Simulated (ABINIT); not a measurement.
**CdS (Greenockite): a self-consistent loop beyond G0W0, cycle by cycle**

How far does self-consistency move the gap of CdS (Greenockite)?

Method: PBE and many-body steps on it, plane waves, in ABINIT 10.8.3.

**Experimental background.**

- Gap 2.44 eV: direct optical gap from Tauc plot of (alpha h nu)^2; UV-Vis diffuse reflectance, Tauc plot; powder (hydrothermally grown snowflake-like CdS powder, without cocatalyst) (“Electric double layer-mediated polarization field for optimizing photogenerated carrier dynamics and thermodynamics”, 2023, pmc:10275871).

- Gap 2.5963 ± 0.0002 eV: B gap, Gamma7c-Gamma7v, natural isotopic composition; exciton reflectance; bulk crystal (natural CdS) (quoted in “Isotope dependence of band-gap energy”, 2008, arxiv:0807.2152).

- Gap 2.5809 ± 0.0002 eV: A gap, Gamma7c-Gamma9v, natural isotopic composition; exciton reflectance; bulk crystal (natural CdS) (quoted in “Isotope dependence of band-gap energy”, 2008, arxiv:0807.2152).

## (1) The structure

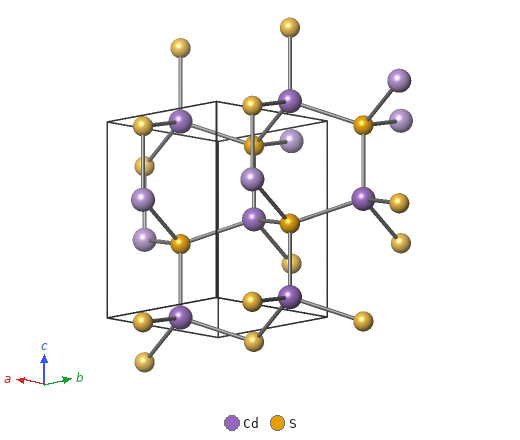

The cell as given, from a free direction (cadmium purple, sulfur orange). 1×2×1 cells are drawn. Some periodic images of atoms are drawn too.

The cell and positions come from the Crystallography Open Database and are kept as given unless a step says otherwise.

## (2) Empty states on the mesh, 3×3×2 mesh, 161 bands

This step: ABINIT 10.8.3; DFT, PBE, plane waves, norm-conserving pseudopotentials.

The sums over transitions need many empty states on a uniform mesh; this step solves for them.

run.abi reads:

```
acell 3*1.0 Angstrom
rprim 
  4.137000000025 -0.000000000006 0.000000000000
  -2.068500000008 3.582747095481 0.000000000000
  0.000000000000 0.000000000000 6.714400000000
ntypat 2
znucl 48 16
natom 4
typat 1 1 2 2
xred 
  0.666666666667 0.333333333333 0.000000000000
  0.333333333333 0.666666666667 0.500000000000
  0.666666666667 0.333333333333 0.375000000000
  0.333333333333 0.666666666667 0.875000000000
pp_dirpath "pseudos"
pseudos "Cd.upf, S.upf"
ecut 47
ngkpt 3 3 2
nshiftk 1
shiftk 0 0 0
kptopt 1
chksymbreak 0
iscf -2
irdden 1
istwfk *1
nband 161
nbdbuf 14
tolwfr 1e-09
nstep 60
prtvol 0
indata_prefix "in"
outdata_prefix "out"
tmpdata_prefix "tmp"
```

Run with:

```
$ OMP_NUM_THREADS=1 mpirun -n 6 abinit run.abi > log
```

Numbers of over 12 decimals in the logs are rounded to 6 here.

The log of the run:

```text
.Version 10.8.3 of ABINIT. v10.8.2 released Aug 2026.

 Symmetries : space group P6_3 m c (#186); Bravais hP (primitive hexag.)
[... echo of the input left out ...]
== DATASET  1 ==================================================================
-   mpi_nproc: 6, omp_nthreads: 1 (-1 if OMP is not activated)

--- !DatasetInfo
iteration_state: {dtset: 1, }
dimensions: {natom: 4, nkpt: 6, mband: 161, nsppol: 1, nspinor: 1, nspden: 1, mpw: 10374, }
cutoff_energies: {ecut:  47.0, pawecutdg:  -1.0, }
[...]
2.29577    2.31842    2.31842    2.32976    2.36293    2.36293    2.42138    2.43417
   2.49374    2.49635    2.49636    2.50492    2.50504    2.51732    2.52323    2.52433
   2.53827
 prteigrs : prtvol=0 or 1, do not print more k-points.

== END DATASET(S) ==============================================================
================================================================================

 -outvars: echo values of variables after computation  --------
            nband         161
             nkpt           6
          spgroup         186
 [... the other variables as echoed above ...]

 Calculation completed.
```

Elapsed: 87 s, on 6 MPI ranks of Arm Neoverse V1, shared host; peak memory 0.73 GiB.

This step gave:

- gap: 1.198 eV
- k of the valence top: 0, 0, 0
- k of the conduction bottom: 0, 0, 0
- least direct gap: 1.198 eV
- k points computed: 6
- lowest point of the top converged band, above the valence top: 58.7181 eV

On this mesh the gap is 1.198 eV.

The density comes from a self-consistent run that is not shown.

## (3) Screening, 3×3×2 mesh, 147 bands, screening to 130.6 eV

The RPA dielectric matrix is built and inverted for each q.

This step: RPA screening on PBE, plane waves, norm-conserving pseudopotentials.

run.abi: that of step 2 with these lines changed.

```diff
@@ -22,10 +22,11 @@
 chksymbreak 0
-iscf -2
-irdden 1
 istwfk *1
-nband 161
-nbdbuf 14
-tolwfr 1e-09
-nstep 60
-prtvol 0
+occopt 1
+irdwfk 1
+optdriver 3
+nband 147
+ecuteps 4.8
+inclvkb 2
+awtr 1
+symchi 1
 indata_prefix "in"
```

Run with:

```
$ OMP_NUM_THREADS=1 mpirun -n 8 abinit run.abi > log
```

The log of the run:

```text
.Version 10.8.3 of ABINIT. v10.8.2 released Aug 2026.

 Symmetries : space group P6_3 m c (#186); Bravais hP (primitive hexag.)
[... echo of the input left out ...]
== DATASET  1 ==================================================================
-   mpi_nproc: 8, omp_nthreads: 1 (-1 if OMP is not activated)

--- !DatasetInfo
iteration_state: {dtset: 1, }
dimensions: {natom: 4, nkpt: 6, mband: 147, nsppol: 1, nspinor: 1, nspden: 1, mpw: 10374, }
cutoff_energies: {ecut:  47.0, pawecutdg:  -1.0, }
electrons: {nelect:   5.20000000E+01, charge:   0.00000000E+00, occopt:   1.00000000E+00, tsmear:   1.00000000E-02, }

 SCREENING: Calculation of the susceptibility and dielectric matrices

 Based on a program developped by R.W. Godby, V. Olevano, G. Onida, and L. Reining.
 Incorporated in ABINIT by V. Olevano, G.-M. Rignanese, and M. Torrent.
.Using double precision arithmetic ; gwpc =  8

[... cell and pseudopotentials left out ...]
--------------------------------------------------------------------------------

 ==== K-mesh for the wavefunctions ====
 Number of points in the irreducible wedge :     6
[... list of points left out ...]
 Together with 12 symmetry operations and time-reversal symmetry
 yields    18 points in the full Brillouin Zone.

 ==== Q-mesh for the screening function ====
 Number of points in the irreducible wedge :     6
[... list of points left out ...]
 Together with 12 symmetry operations and time-reversal symmetry
 yields    18 points in the full Brillouin Zone.

 setmesh: FFT mesh size selected  =    27x   27x   54
          total number of points  =        39366

 vcoul_init : cutoff-mode = AUXILIARY_FUNCTION
 q-points for optical limit:   1
     1)      0.000010    0.000020    0.000030

- screening: taking advantage of time-reversal symmetry
- Maximum band index for partially occupied states nbvw = 26
- Remaining bands to be divided among processors   nbcw = 121
- Number of bands treated by each node ~15

 Number of electrons calculated from density =   52.0000; Expected =   52.0000
 average of density, n =  0.077428
 r_s =    1.4555
 omega_plasma =   26.8414 [eV]

 calculating chi0 at frequencies [eV] :
  1    0.000000E+00    0.000000E+00
  2    0.000000E+00    2.684136E+01

--------------------------------------------------------------------------------
  q-point number  1        q = ( 0.000000, 0.000000, 0.000000) [r.l.u.]
--------------------------------------------------------------------------------
[... chi0 elements left out ...]
 For q-point:  0.000010 0.000020 0.000030
  dielectric constant =  13.5725
  dielectric constant without local fields =  14.3718

  Average fulfillment of the sum rule on Im[epsilon] for q-point    1 :     55.92  [%]
[... wings left out ...]
  q-point number  2        q = ( 0.333333, 0.000000, 0.000000) [r.l.u.]
--------------------------------------------------------------------------------
[... chi0 elements left out ...]
  Average fulfillment of the sum rule on Im[epsilon] for q-point    2 :     60.82  [%]

 [... 4 further q-points ...]
```

Wall time 39 s (8 MPI ranks); peak memory 2.4 GiB; 5.2 min of CPU time.

This step gave:

| Property | Result |
| --- | --- |
| ε∞ with local fields, on this mesh, along the program's q direction | 13.57 |
| the same without local fields | 14.37 |
| plasma frequency | 26.84 eV |
| plane waves in the screening matrix | 325 |

Local fields lower ε∞ by 6 %. On a Γ-centred mesh this coarse the value itself is usually too large, while a short band sum pulls it down.

## (4) G0W0

The self-energy is evaluated for the states that the input lists, and the levels follow from it, in one-shot runs by the linearised quasiparticle equation.

This step: G0W0 on PBE, plane waves, norm-conserving pseudopotentials.

run.abi: that of step 3 with these lines changed.

```diff
@@ -25,8 +25,15 @@
 irdwfk 1
-optdriver 3
+optdriver 4
 nband 147
+gwcalctyp 0
+ecutsigx 47
+symsigma 1
+nkptgw 1
+kptgw 
+  0.0000000000 0.0000000000 0.0000000000
+bdgw 
+  25 28
 ecuteps 4.8
-inclvkb 2
-awtr 1
-symchi 1
+irdscr 1
+ppmodel 1
 indata_prefix "in"
```

The log of the run:

```text
.Version 10.8.3 of ABINIT. v10.8.2 released Aug 2026.

 Symmetries : space group P6_3 m c (#186); Bravais hP (primitive hexag.)
[... echo of the input left out ...]
== DATASET  1 ==================================================================
-   mpi_nproc: 8, omp_nthreads: 1 (-1 if OMP is not activated)

--- !DatasetInfo
iteration_state: {dtset: 1, }
dimensions: {natom: 4, nkpt: 6, mband: 147, nsppol: 1, nspinor: 1, nspden: 1, mpw: 10374, }
cutoff_energies: {ecut:  47.0, pawecutdg:  -1.0, }
electrons: {nelect:   5.20000000E+01, charge:   0.00000000E+00, occopt:   1.00000000E+00, tsmear:   1.00000000E-02, }

 SIGMA: Calculation of the GW corrections

 Based on a program developped by R.W. Godby, V. Olevano, G. Onida, and L. Reining.
 Incorporated in ABINIT by V. Olevano, G.-M. Rignanese, and M. Torrent.
.Using double precision arithmetic ; gwpc =  8

[... cell and pseudopotentials left out ...]
--------------------------------------------------------------------------------

 ==== K-mesh for the wavefunctions ====
 Number of points in the irreducible wedge :     6
[... list of points left out ...]
 Together with 12 symmetry operations and time-reversal symmetry
 yields    18 points in the full Brillouin Zone.

 ==== Q-mesh for screening function ====
 Number of points in the irreducible wedge :     6
[... list of points left out ...]
 Together with 12 symmetry operations and time-reversal symmetry
 yields    18 points in the full Brillouin Zone.

 vcoul_init : cutoff-mode = AUXILIARY_FUNCTION
 q-points for optical limit:   1
     1)      0.000010    0.000020    0.000030
 setmesh: FFT mesh size selected  =    45x   45x   80
          total number of points  =       162000

 Number of electrons calculated from density =   52.0000; Expected =   52.0000
 average of density, n =  0.077428
 r_s =    1.4555
 omega_plasma =   26.8414 [eV]

 === KS Band Gaps ===
  >>>> For spin  1
   Minimum direct gap =   1.1981 [eV], located at k-point      :   0.0000  0.0000  0.0000
   Fundamental gap    =   1.1981 [eV], Top of valence bands at :   0.0000  0.0000  0.0000
                                       Bottom of conduction at :   0.0000  0.0000  0.0000
 SIGMA fundamental parameters:
 PLASMON POLE MODEL  1
 number of plane-waves for SigmaX                10251
 number of plane-waves for SigmaC and W            325
 number of plane-waves for wavefunctions         10251
 number of bands                                   147
 number of independent spin polarizations            1
 number of spinorial components                      1
 number of k-points in IBZ                           6
 number of q-points in IBZ                           6
 number of symmetry operations                      12
 number of k-points in BZ                           18
 number of q-points in BZ                           18
 number of frequencies for dSigma/dE                 9
 frequency step for dSigma/dE [eV]                0.25
 number of omega for Sigma on real axis              0
 max omega for Sigma on real axis  [eV]           0.00
 zcut for avoiding poles [eV]                     0.10

 EPSILON^-1 parameters (SCR file):
 dimension of the eps^-1 matrix on file            325
 dimension of the eps^-1 matrix used               325
 number of plane-waves for wavefunctions         10251
 number of bands                                   147
 number of q-points in IBZ                           6
 number of frequencies                               2
 number of real frequencies                          1
 number of imag frequencies                          1

 matrix elements of self-energy operator (all in [eV])

 Perturbative Calculation

--- !SelfEnergy_ee
iteration_state: {dtset: 1, }
kpoint     : [   0.000,    0.000,    0.000, ]
spin       : 1
KS_gap     :    1.198
QP_gap     :    2.030
Delta_QP_KS:    0.832
data: !SigmaeeData |
     Band     E0 <VxcDFT>   SigX SigC(E0)      Z dSigC/dE  Sig(E)    E-E0       E
       25   4.369 -15.331 -18.293   2.402   0.780  -0.282 -15.768  -0.437   3.933
       26   4.369 -15.331 -18.293   2.402   0.780  -0.282 -15.768  -0.437   3.933
       27   5.567 -10.684  -6.575  -3.622   0.813  -0.229 -10.288   0.396   5.963
       28   7.145 -11.042  -6.562  -3.838   0.815  -0.227 -10.519   0.523   7.667

== END DATASET(S) ==============================================================
================================================================================

 -outvars: echo values of variables after computation  --------
           etotal      0.0000000000E+00
            nband         147
             nkpt           6
          spgroup         186
 [... the other variables as echoed above ...]

 Calculation completed.
```

The job ended after 6.1 s (8 MPI ranks; peak memory 1.5 GiB; 48 s of CPU time).

Numbers from this step:

- G0W0 gap on the points computed: 2.030 eV
- starting gap on the mesh: 1.198 eV
- k of the valence top: 0, 0, 0
- k of the conduction bottom: 0, 0, 0
- Z at the valence top: 0.78
- Z at the conduction bottom: 0.813
- least direct G0W0 gap on the computed points: 2.030 eV

The gap on the mesh goes from 1.20 eV to 2.03 eV, a correction of +0.83 eV.

## (5) evGW0, cycle 1

This step: evGW0 on PBE, plane waves, norm-conserving pseudopotentials.

run.abi: that of step 4 with these lines changed.

```diff
@@ -27,10 +27,20 @@
 nband 147
-gwcalctyp 0
+gwcalctyp 10
 ecutsigx 47
 symsigma 1
-nkptgw 1
+nkptgw 6
 kptgw 
   0.0000000000 0.0000000000 0.0000000000
+  0.3333333333 0.0000000000 0.0000000000
+  0.3333333333 0.3333333333 0.0000000000
+  0.0000000000 0.0000000000 0.5000000000
+  0.3333333333 0.0000000000 0.5000000000
+  0.3333333333 0.3333333333 0.5000000000
 bdgw 
-  25 28
+  11 34
+  11 34
+  11 34
+  11 34
+  11 34
+  11 34
 ecuteps 4.8
```

The log of the run:

```text
.Version 10.8.3 of ABINIT. v10.8.2 released Aug 2026.

 Symmetries : space group P6_3 m c (#186); Bravais hP (primitive hexag.)
[... echo of the input left out ...]
== DATASET  1 ==================================================================
-   mpi_nproc: 8, omp_nthreads: 1 (-1 if OMP is not activated)

--- !DatasetInfo
iteration_state: {dtset: 1, }
dimensions: {natom: 4, nkpt: 6, mband: 147, nsppol: 1, nspinor: 1, nspden: 1, mpw: 10374, }
cutoff_energies: {ecut:  47.0, pawecutdg:  -1.0, }
electrons: {nelect:   5.20000000E+01, charge:   0.00000000E+00, occopt:   1.00000000E+00, tsmear:   1.00000000E-02, }

 SIGMA: Calculation of the GW corrections

 Based on a program developped by R.W. Godby, V. Olevano, G. Onida, and L. Reining.
 Incorporated in ABINIT by V. Olevano, G.-M. Rignanese, and M. Torrent.
.Using double precision arithmetic ; gwpc =  8

[... cell and pseudopotentials left out ...]
--------------------------------------------------------------------------------

 ==== K-mesh for the wavefunctions ====
 Number of points in the irreducible wedge :     6
[... list of points left out ...]
 Together with 12 symmetry operations and time-reversal symmetry
 yields    18 points in the full Brillouin Zone.

 ==== Q-mesh for screening function ====
 Number of points in the irreducible wedge :     6
[... list of points left out ...]
 Together with 12 symmetry operations and time-reversal symmetry
 yields    18 points in the full Brillouin Zone.

 vcoul_init : cutoff-mode = AUXILIARY_FUNCTION
 q-points for optical limit:   1
     1)      0.000010    0.000020    0.000030
 setmesh: FFT mesh size selected  =    45x   45x   80
          total number of points  =       162000

 Number of electrons calculated from density =   52.0000; Expected =   52.0000
[...]
KS_gap     :    4.820
QP_gap     :    5.822
Delta_QP_KS:    1.002
data: !SigmaeeData |
     Band     E_DFT   <VxcDFT>   E(N-1)  <Hhartree>   SigX  SigC[E(N-1)]    Z     dSigC/dE  Sig[E(N)]  DeltaE  E(N)_pert E(N)_diago
[...]
--- !SelfEnergy_ee
iteration_state: {dtset: 1, }
kpoint     : [   0.333,    0.333,    0.500, ]
spin       : 1
KS_gap     :    5.514
QP_gap     :    6.658
Delta_QP_KS:    1.144
data: !SigmaeeData |
     Band     E_DFT   <VxcDFT>   E(N-1)  <Hhartree>   SigX  SigC[E(N-1)]    Z     dSigC/dE  Sig[E(N)]  DeltaE  E(N)_pert E(N)_diago
[...]
33    13.642    -9.732    13.642    23.374    -4.884    -4.330     0.806    -0.241    -9.315     0.418    14.059    14.160
       34    13.642    -9.732    13.642    23.374    -4.884    -4.330     0.806    -0.241    -9.315     0.418    14.059    14.160

 New Fermi energy :        1.812336E-01 Ha ,    4.931618E+00 eV

 === QP Band Gaps ===
  >>>> For spin  1
   Minimum direct gap =   2.2442 [eV], located at k-point      :   0.0000  0.0000  0.0000
   Fundamental gap    =   2.2442 [eV], Top of valence bands at :   0.0000  0.0000  0.0000
                                       Bottom of conduction at :   0.0000  0.0000  0.0000

 writing QP data on file : out_QPS

 Convergence of QP corrections
 >>>>> For spin  1 <<<<<
.  kptgw no:  1; Maximum DeltaE = (     NaN     NaN) for band index:  7
.  kptgw no:  2; Maximum DeltaE = (   0.630  -0.000) for band index:  6
.  kptgw no:  3; Maximum DeltaE = (   0.392  -0.000) for band index:  8
.  kptgw no:  4; Maximum DeltaE = (   0.596   0.010) for band index: 10
.  kptgw no:  5; Maximum DeltaE = (   0.617  -0.000) for band index:  8
.  kptgw no:  6; Maximum DeltaE = (   0.392  -0.001) for band index:  8

== END DATASET(S) ==============================================================
================================================================================

 -outvars: echo values of variables after computation  --------
           etotal      0.0000000000E+00
            nband         147
             nkpt           6
          spgroup         186
 [... the other variables as echoed above ...]

 Calculation completed.
```

Wall time 2.4 min (8 MPI ranks); peak memory 5.1 GiB; 19 min of CPU time.

Numbers from this step:

* quasiparticle gap on the mesh: 2.244 eV
* gap of the density functional on the mesh: 1.198 eV
* k of the valence top: 0, 0, 0
* k of the conduction bottom: 0, 0, 0
* Z at the valence top: 0.78
* Z at the conduction bottom: 0.813
* least direct quasiparticle gap on the computed points: 2.244 eV

Against G0W0 in ABINIT (3×3×2 mesh, 147 bands, screening to 130.6 eV, Godby-Needs plasmon pole), the gap moves by +0.214 eV. This first cycle still uses the starting levels; it takes the full correction, at all points of the mesh, and its linearised value is 2.030 eV.

## (6) evGW0, cycle 2

The corrected levels of the last cycle go back in.

run.abi: that of step 5 with these lines changed.

```diff
@@ -48,2 +48,3 @@
 ppmodel 1
+irdqps 1
 indata_prefix "in"
```

The log of the run:

```text
.Version 10.8.3 of ABINIT. v10.8.2 released Aug 2026.

 Symmetries : space group P6_3 m c (#186); Bravais hP (primitive hexag.)
[... echo of the input left out ...]
== DATASET  1 ==================================================================
-   mpi_nproc: 8, omp_nthreads: 1 (-1 if OMP is not activated)

--- !DatasetInfo
iteration_state: {dtset: 1, }
dimensions: {natom: 4, nkpt: 6, mband: 147, nsppol: 1, nspinor: 1, nspden: 1, mpw: 10374, }
cutoff_energies: {ecut:  47.0, pawecutdg:  -1.0, }
[...]
.  kptgw no:  4; Maximum DeltaE = (   0.032   0.000) for band index: 23
.  kptgw no:  5; Maximum DeltaE = (   0.043  -0.000) for band index: 23
.  kptgw no:  6; Maximum DeltaE = (   0.025  -0.002) for band index: 18

== END DATASET(S) ==============================================================
================================================================================

 -outvars: echo values of variables after computation  --------
           etotal      0.0000000000E+00
            nband         147
             nkpt           6
          spgroup         186
 [... the other variables as echoed above ...]

 Calculation completed.
```

Elapsed: 2.4 min, on 8 MPI ranks; peak memory 5.1 GiB; 19 min of CPU time.

This step gave:

* quasiparticle gap on the mesh: 2.164 eV
* gap of the density functional on the mesh: 1.198 eV
* k of the valence top: 0, 0, 0
* k of the conduction bottom: 0, 0, 0
* least direct quasiparticle gap on the computed points: 2.164 eV

Against the cycle before, the gap moves by −0.080 eV.

[end of part 1 of 3]

[Paths, hosts, dates, memory and timing lines, banners, echoed tables and standing remarks are left out of the program output.]

[Logs are printed without paths, hosts, clocks, repeated set-up lines and the standing remarks that a program may print on its own settings, such as how far it seeks lower states.]

[Runs of the session that timed out or met a known fault of the program may be left out.]

[Hosts, paths, dates, database ids (printed as entryN), source tags and the programs' standing remarks are cut or masked in the printed files.]

[G0W0 gaps are taken among the corrected bands and points alone; a level outside them can change the order at an edge.]

[Where the unnamed code stands beside ABINIT at settings called matched, ABINIT's density can come from a denser mesh and the files from another edition; pairs whose starting gaps differed by over 0.03 eV were left out, so agreement reads better than it is.]
